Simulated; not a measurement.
# Ca: a listed cell, distorted in several ways, part 2 of 2

Aim: see how energy, forces, stress and gap of Ca answer to moves of single atoms, random distortions, further strains and shifts, swapped elements, distortions that keep the symmetry. Nothing is relaxed unless a step says so.

DFT PBE, scalar-relativistic, plane waves, PAW.

**7. Random moves and strain, cell strained**

What differs from the listed cell: strain xx, yy, zz, yz, xz, xy = -5.2, -1.9, -2.2, +1.2, -0.7, -3.0 %; atoms moved by 0.06 Å root mean square, at most 0.09 Å.

input.yaml reads:

```yaml
crystal:
  lattice:
    - [3.7532658044, -0.1187266435, -0.0271884014]
    - [-1.9794531915, 3.4202158463, 0.0543110353]
    - [-0.0884129225, 0.152888722, 12.5915702397]
  atoms:
    - { symbol: Ca, position: [0.0066109642, 0.006424802, 0.0007288595] }
    - { symbol: Ca, position: [0.3279000216, 0.6751251173, 0.25176154] }
    - { symbol: Ca, position: [-0.0128371869, -0.026023074, 0.499739693] }
    - { symbol: Ca, position: [0.6783262012, 0.3444731547, 0.7477699074] }
basis:
  ecutwfc: 420
kpoints:
  mp_grid: { grid: [12, 12, 4] }
hamiltonian:
  xc: pbe
scf:
  occupations: { method: gaussian, width: 0.1 }
output:
  forces: true
  stress: true
  eigenvalues: true
  populations: true
```

Output, cut to the lines that bear on the results:

```text
Warning: RAYON_NUM_THREADS=1 ignored (pool sized by the plan → 1); use --threads N
[...]
Pseudopotentials: kind: paw
Pseudopotential: Ca, paw, valence charge 10, recommended cutoff 420 eV (normal), Ca.paw
Functional definition: PBE
[...]
Crystal: 4 atoms, lattice volume = 158.648 Å³
Basis set: ecut = 420 eV, 3121 PW (Γ), exchange–correlation on 54×54×180 points (8 copies of the dense FFT grid, shifted against one another)
Bands: 24, of which v1, the nominal top of the filled ones, is band 20 counted from 1 (19 counted from 0)
Symmetry: 1 space group operations
Space group: P1 (ITA 1), of the structure as read, at distance tolerance 5.4e-5 Å
k-points: 292 of 576 (time reversal used)
[...]
SCF iter   1: F=—  HF=-7267.366300 eV  |F-HF|=—  |Δ(HF+E_count)|=         —  Δρ=1.50e-3  dr2=6.35e-3  ethr=1.77e-3  ⟨swp⟩=6.6  Hψ=32121  notcnv=0
[...]
SCF iter   6: F=-7267.368160 eV  HF=-7267.368160 eV  |F-HF|=1.03e-8  |Δ(HF+E_count)|=   8.94e-8  Δρ=3.99e-6  dr2=4.38e-8  ethr=2.50e-10  ⟨swp⟩=7.1  Hψ=33514  notcnv=0
[...]
SCF converged after 6 iterations
Free energy (F): -7267.368160 eV
[...]
E sigma→0 (E₀):  -7267.355416 eV
Entropy (-TS):   -0.025488 eV (-6.372 meV/atom)
Fermi energy:    5.421799 eV
[...]
--- Forces (eV/Å), atoms counted from 1 ---
  atom   1  Ca    -0.00934434     0.00560140    -0.02587990
  atom   2  Ca    -0.03823093    -0.05634640    -0.04609224
  atom   3  Ca    -0.00176217     0.06029541     0.00215848
  atom   4  Ca     0.04933747    -0.00955058     0.06981402
[...]
--- Stress (GPa, compression-positive) ---
        1.626073       0.648810       0.089925
        0.648810       0.904248      -0.150294
        0.089925      -0.150294       1.168222
  P = ⅓ Tr σ = 1.2328 GPa (12.328 kbar)
--- Band table (eV; the first three rows and the last of 292) ---
[... band rows left out ...]
[...]
--- Löwdin populations: 4 sites ---
  site symbol       q [e]
     0     Ca      9.5068
     1     Ca      9.4996
     2     Ca      9.5067
     3     Ca      9.4991
  spilling = 0.049695 (of n_electrons = 40.000000)
```

Wall time 69 s (1 thread of an x86-64 CPU, shared host); peak memory 1 GiB.

Site by site:

```csv
atom,Löwdin electrons
Ca1,9.51
Ca2,9.50
Ca3,9.51
Ca4,9.50
```

The Löwdin counts miss 1.99 of the 40 electrons, which the atomic orbitals do not span, so they are no charges.

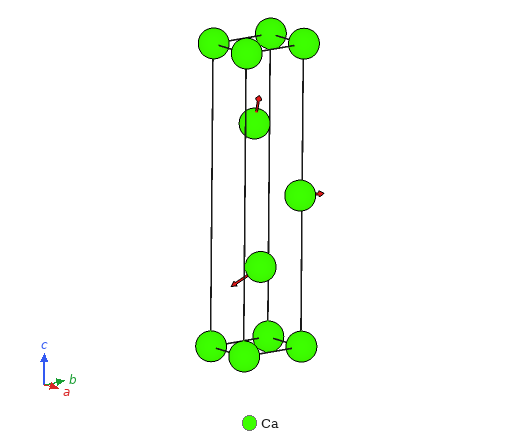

The distorted cell with the forces as red arrows; the longest stands for 0.09 eV/Å.

**8. A change within a subgroup**

Against the listed cell: strain xx, yy, zz, yz, xz, xy = +4.9, +4.9, +1.9, +0.0, +0.0, +0.0 %; atoms moved by 0.15 Å root mean square, at most 0.21 Å.

input.yaml reads:

```yaml
crystal:
  lattice:
    - [4.1506438801, 0.0, 0.0]
    - [-2.07532194, 3.5945630422, 0.0]
    - [0.0, 0.0, 13.1112374613]
  atoms:
    - { symbol: Ca, position: [0.0, 0.0, 0.0164834171] }
    - { symbol: Ca, position: [0.33333333, 0.66666667, 0.25] }
    - { symbol: Ca, position: [0.0, 0.0, 0.4835165829] }
    - { symbol: Ca, position: [0.66666667, 0.33333333, 0.75] }
basis:
  ecutwfc: 420
kpoints:
  mp_grid: { grid: [12, 12, 4] }
hamiltonian:
  xc: pbe
scf:
  occupations: { method: gaussian, width: 0.1 }
output:
  forces: true
  stress: true
  eigenvalues: true
```

Output, cut to the lines that bear on the results:

```text
Warning: RAYON_NUM_THREADS=1 ignored (pool sized by the plan → 1); use --threads N
[...]
[... 3 set-up lines as earlier in the session ...]
[...]
Crystal: 4 atoms, lattice volume = 195.616 Å³
Basis set: ecut = 420 eV, 3781 PW (Γ), exchange–correlation on 60×60×180 points (8 copies of the dense FFT grid, shifted against one another)
Bands: 24, of which v1, the nominal top of the filled ones, is band 20 counted from 1 (19 counted from 0)
Symmetry: 12 space group operations
Space group: P-6m2 (ITA 187), of the structure as read, at distance tolerance 5.8e-5 Å
k-points: 57 of 576 (time reversal used)
[...]
SCF iter   1: F=—  HF=-7267.181778 eV  |F-HF|=—  |Δ(HF+E_count)|=         —  Δρ=1.09e-3  dr2=8.61e-3  ethr=1.77e-3  ⟨swp⟩=7.3  Hψ=6651  notcnv=0
[...]
SCF iter   7: F=-7267.182513 eV  HF=-7267.182513 eV  |F-HF|=1.97e-9  |Δ(HF+E_count)|=   7.85e-9  Δρ=1.33e-6  dr2=8.60e-9  ethr=2.50e-10  ⟨swp⟩=8.1  Hψ=6307  notcnv=0
[...]
SCF converged after 7 iterations
Free energy (F): -7267.182513 eV
[...]
E sigma→0 (E₀):  -7267.168165 eV
Entropy (-TS):   -0.028695 eV (-7.174 meV/atom)
Fermi energy:    4.018324 eV
[...]
--- Forces (eV/Å), atoms counted from 1 ---
  atom   1  Ca     0.00000000    -0.00000000    -0.29982970
  atom   2  Ca    -0.00000000     0.00000000     0.00000000
  atom   3  Ca     0.00000000    -0.00000000     0.29982970
  atom   4  Ca     0.00000000    -0.00000000     0.00000000
[...]
--- Stress (GPa, compression-positive) ---
       -2.107792      -0.000000       0.000000
       -0.000000      -2.107792       0.000000
        0.000000       0.000000      -1.153329
  P = ⅓ Tr σ = -1.7896 GPa (-17.896 kbar)
--- Band table (eV; the first three rows and the last of 57) ---
[... band rows left out ...]
[...]
```

It took 13 s on 1 thread of an x86-64 CPU, shared host; peak memory 0.53 GiB.

**9. A distortion that keeps the symmetry**

The change: strain xx, yy, zz, yz, xz, xy = +4.2, +4.2, +1.2, +0.0, +0.0, +0.0 %.

input.yaml reads:

```yaml
crystal:
  lattice:
    - [4.1232971766, 0.0, 0.0]
    - [-2.0616485882, 3.5708801022, 0.0]
    - [0.0, 0.0, 13.022309762]
  atoms:
    - { symbol: Ca, position: [0.0, 0.0, 0.0] }
    - { symbol: Ca, position: [0.33333333, 0.66666667, 0.25] }
    - { symbol: Ca, position: [0.0, 0.0, 0.5] }
    - { symbol: Ca, position: [0.66666667, 0.33333333, 0.75] }
basis:
  ecutwfc: 420
kpoints:
  mp_grid: { grid: [12, 12, 4] }
hamiltonian:
  xc: pbe
scf:
  occupations: { method: gaussian, width: 0.1 }
output:
  forces: true
  stress: true
  eigenvalues: true
  populations: true
```

Output, cut to the lines that bear on the results:

```text
Warning: RAYON_NUM_THREADS=1 ignored (pool sized by the plan → 1); use --threads N
[...]
[... 3 set-up lines as earlier in the session ...]
[...]
Crystal: 4 atoms, lattice volume = 191.738 Å³
Basis set: ecut = 420 eV, 3679 PW (Γ), exchange–correlation on 60×60×180 points (8 copies of the dense FFT grid, shifted against one another)
Bands: 24, of which v1, the nominal top of the filled ones, is band 20 counted from 1 (19 counted from 0)
[... 1 set-up line as earlier in the session ...]
Space group: P63/mmc (ITA 194), of the structure as read, at distance tolerance 5.8e-5 Å
k-points: 57 of 576
[...]
SCF iter   1: F=—  HF=-7267.289914 eV  |F-HF|=—  |Δ(HF+E_count)|=         —  Δρ=1.06e-3  dr2=4.60e-3  ethr=1.77e-3  ⟨swp⟩=7.0  Hψ=6512  notcnv=0
[...]
SCF iter   6: F=-7267.291084 eV  HF=-7267.291084 eV  |F-HF|=6.30e-9  |Δ(HF+E_count)|=   3.56e-8  Δρ=4.05e-6  dr2=6.13e-8  ethr=2.50e-10  ⟨swp⟩=8.2  Hψ=6802  notcnv=0
[...]
SCF converged after 6 iterations
Free energy (F): -7267.291084 eV
[...]
E sigma→0 (E₀):  -7267.276804 eV
Entropy (-TS):   -0.028559 eV (-7.140 meV/atom)
Fermi energy:    4.140179 eV
[...]
--- Forces (eV/Å), atoms counted from 1 ---
  atom   1  Ca     0.00000000    -0.00000000     0.00000000
  atom   2  Ca    -0.00000000     0.00000000    -0.00000000
  atom   3  Ca     0.00000000     0.00000000     0.00000000
  atom   4  Ca     0.00000000    -0.00000000     0.00000000
[...]
--- Stress (GPa, compression-positive) ---
       -1.999936       0.000000      -0.000000
        0.000000      -1.999936      -0.000000
       -0.000000      -0.000000      -1.172702
  P = ⅓ Tr σ = -1.7242 GPa (-17.242 kbar)
--- Band table (eV; the first three rows and the last of 57) ---
[... band rows left out ...]
[...]
--- Löwdin populations: 4 sites ---
  site symbol       q [e]
     0     Ca      9.5083
     1     Ca      9.4994
     2     Ca      9.5083
     3     Ca      9.4994
  spilling = 0.049615 (of n_electrons = 40.000000)
```

Wall time 9.3 s (1 thread of an x86-64 CPU, shared host); peak memory 0.54 GiB.

By site:

| atom | Löwdin electrons |
| --- | --- |
| Ca1 | 9.51 |
| Ca2 | 9.50 |
| Ca3 | 9.51 |
| Ca4 | 9.50 |

The Löwdin counts miss 1.98 of the 40 electrons, which the atomic orbitals do not span, so they are no charges.

**10. Summary of results**

What follows sums up all 2 parts.

```
step                                                case  energy (meV/atom)  pressure (GPa)  largest force (eV/Å)  gap on the mesh (eV)
   3  substitution of an element, cell strained: Ca → Mg                n/a            -5.5                  0.00                  0.00
   5         one element swapped, cell strained: Ca → Be                n/a           -24.4                  0.00                  0.00
   6                                      one atom moved               +0.0            -0.5                  0.10                  0.00
   7              random moves and strain, cell strained              +13.5             1.2                  0.09                  0.00
   8                          a change within a subgroup              +60.3            -1.8                  0.30                  0.00
   9                a distortion that keeps the symmetry              +33.2            -1.7                  0.00                  0.00
```

Energies are counted from step 6, with the smearing taken to zero. Other atoms or functionals have another zero of energy (n/a). A gap of 0.00 means none on the mesh at this level.

**Reading.** Among the distorted cells of the listed formula and level the largest force, 0.30 eV/Å, comes in step 8, shared by 2 atoms. The pressure is 1.2 GPa in the smallest cell and -1.8 GPa in the largest; between them shape and moved atoms count too. The distorted cells of the listed formula and level show no gap on the mesh.
